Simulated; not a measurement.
# The crystal structure of SiO₂

SiO₂, trigonal, space group P3₁21 (No. 152), with a = 4.921 Å and c = 5.417 Å. Cell and atoms were relaxed with r²SCAN.

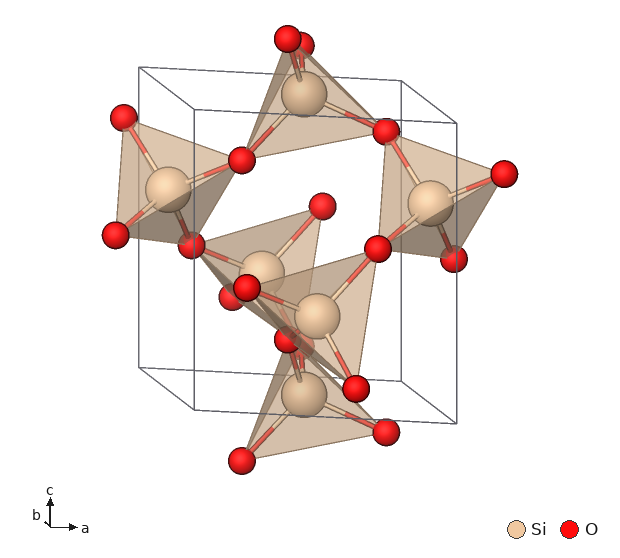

The Si atoms sit inside the shaded polyhedra. Thin lines mark the conventional cell. Atoms beyond the cell are drawn where they complete the neighbours of those inside.

Around each Si lie four O, at the corners of a tetrahedron, 1.61–1.62 Å away. The SiO₄ tetrahedra share corners with one another. Each O is bound to two Si. The bonds link all atoms into one three-dimensional net.

With 3 formula units in a cell of 113.6 Å³ the density is 2.63 g/cm³.

Measured cost: 10 s on 8 threads of Arm Neoverse V2, shared host (cell relaxation, r2SCAN, SiO2, 9 atoms, k-mesh 7×7×5, cutoff 500 eV).
